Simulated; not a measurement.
# RbBr: how the functional changes the phonons

RbBr, cubic, space group Fm3̄m (No. 225). Each set was computed in Quantum ESPRESSO at the lattice constants that its functional gives at zero pressure. Both runs share their settings: phonons by finite displacements in a 2 × 2 × 2 supercell.

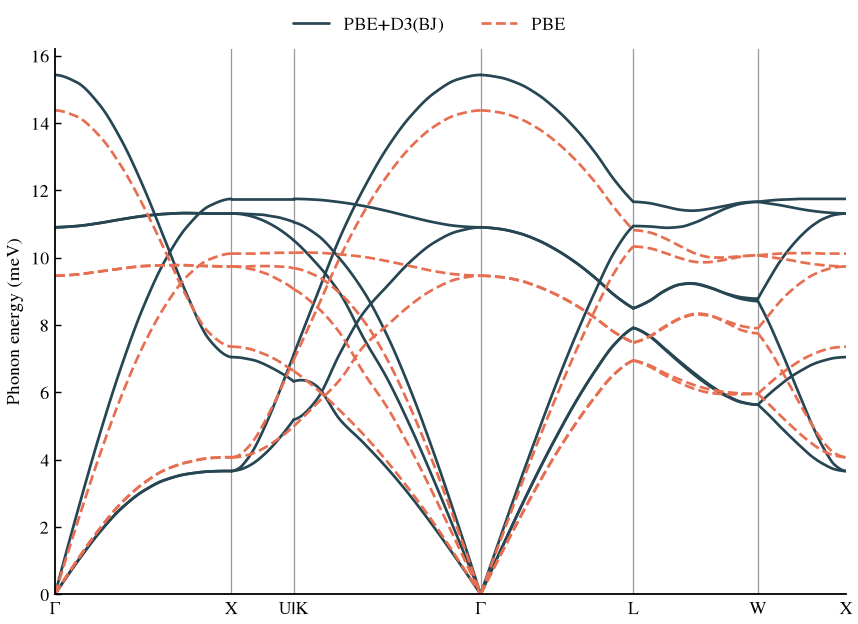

| functional | lattice constants | highest frequency on the path |
| --- | --- | --- |
| PBE+D3(BJ) | a = 6.883 Å | 15.4 meV |
| PBE | a = 7.014 Å | 14.4 meV |

The larger the cell, the lower the top of the spectrum: from PBE+D3(BJ) to PBE the volume grows by 5.9 % and the highest frequency falls by 6.8 %. At X the lowest branch lies at 3.7 meV (PBE+D3(BJ)) and 4.1 meV (PBE).

Wall times in the study that this comes from, which may hold more runs than are used here (RbBr, cutoff 40 Ry), on shared hosts:

| program | run | level | atoms | k-mesh | supercell | hardware | runs | wall time |
| --- | --- | --- | --- | --- | --- | --- | --- | --- |
| Quantum ESPRESSO's pw.x | SCF | PBE+D3(BJ) | 2 | 4×4×4 | – | 8 MPI ranks of Arm Neoverse N1 | 1 | 3.5 s |
| Quantum ESPRESSO's pw.x | cell relaxation | PBE+D3(BJ) | 2 | 6×6×6 | – | 8 MPI ranks of Arm Neoverse N1 | 1 | 27 s |
| Quantum ESPRESSO's pw.x | SCF | PBE+D3(BJ) | 2 | 8×8×8 | – | 8 MPI ranks of Arm Neoverse N1 | 1 | 6.4 s |
| Quantum ESPRESSO's d3hess.x | Hessian of the dispersion term | PBE+D3(BJ) | 2 | 8×8×8 | – | 1 thread of Arm Neoverse N1 | 1 | 2.1 s |
| Quantum ESPRESSO's ph.x | phonons by linear response | PBE+D3(BJ) | 2 | 8×8×8 | – | 8 MPI ranks of Arm Neoverse N1 | 1 | 2.1 min |
| Quantum ESPRESSO's pw.x | SCF | PBE+D3(BJ) | 16 in the unit cell | 2×2×2 | 2×2×2 | 4 MPI ranks of Arm Neoverse N1 | 2 | 3.2 to 3.5 min each |
| Quantum ESPRESSO's pw.x | SCF | PBE | 2 | 4×4×4 | – | 4 MPI ranks of Arm Neoverse N1 | 1 | 4.8 s |
| Quantum ESPRESSO's pw.x | cell relaxation | PBE | 2 | 6×6×6 | – | 4 MPI ranks of Arm Neoverse N1 | 1 | 50 s |
| Quantum ESPRESSO's pw.x | SCF | PBE | 2 | 8×8×8 | – | 4 MPI ranks of Arm Neoverse N1 | 1 | 10 s |
| Quantum ESPRESSO's ph.x | phonons by linear response | PBE | 2 | 8×8×8 | – | 4 MPI ranks of Arm Neoverse N1 | 1 | 3.2 min |
| Quantum ESPRESSO's pw.x | SCF | PBE | 16 in the unit cell | 2×2×2 | 2×2×2 | 2 MPI ranks of Arm Neoverse N1 | 2 | 4.8 to 5.2 min each |

Each time is that of one step. Some steps read the files of earlier runs, which need not all be listed here.

[This study's Quantum ESPRESSO runs used version 7.5.]
